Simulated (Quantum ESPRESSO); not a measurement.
# Bands of RbCl along high-symmetry lines

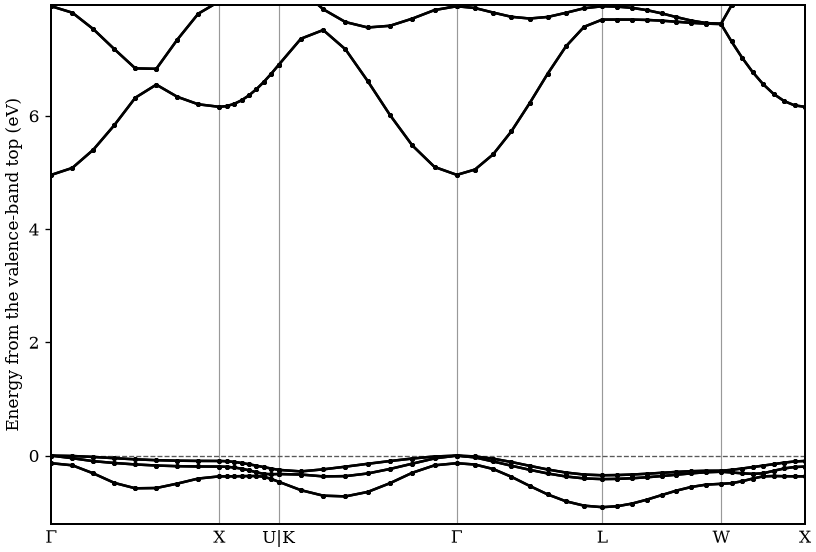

RbCl, cubic, space group Fm3̄m (No. 225), with a = 6.579 Å. The plot shows bands taken from a PBE calculation with spin–orbit coupling by Quantum ESPRESSO (a plane-wave cutoff of 680 eV). Dots are the computed points. Zero is the top of the valence band.

Both band edges lie at Γ on this path. The smallest gap on the path, 4.96 eV, is a vertical one to within 0.01 eV. The uppermost set of filled bands, three in number, spans 0.9 eV on these lines. Gaps from PBE tend to fall short of measured ones, often by a third or more.

| point | highest filled (eV) | lowest empty (eV) | difference (eV) |
| --- | --- | --- | --- |
| Γ | 0.00 | 4.96 | 4.96 |
| X | −0.09 | 6.16 | 6.25 |
| U | −0.25 | 6.90 | 7.15 |
| K | −0.25 | 6.90 | 7.15 |
| L | −0.35 | 7.70 | 8.05 |
| W | −0.27 | 7.62 | 7.89 |

Wall times in the study that this comes from, which may hold more runs than are used here (Quantum ESPRESSO's pw.x, PBE, spin-orbit, RbCl, 2 atoms, cutoff 50 Ry), all on 8 MPI ranks of Intel Xeon at 2.60GHz (Ice Lake), shared host:

| run | k-mesh | wall time |
| --- | --- | --- |
| SCF | 6×6×6 | 7.7 s |
| bands at fixed density | – | 8.5 s |

Each time is that of one step. Some steps read the files of earlier runs, which need not all be listed here.

[This study's Quantum ESPRESSO runs used version 7.5.]
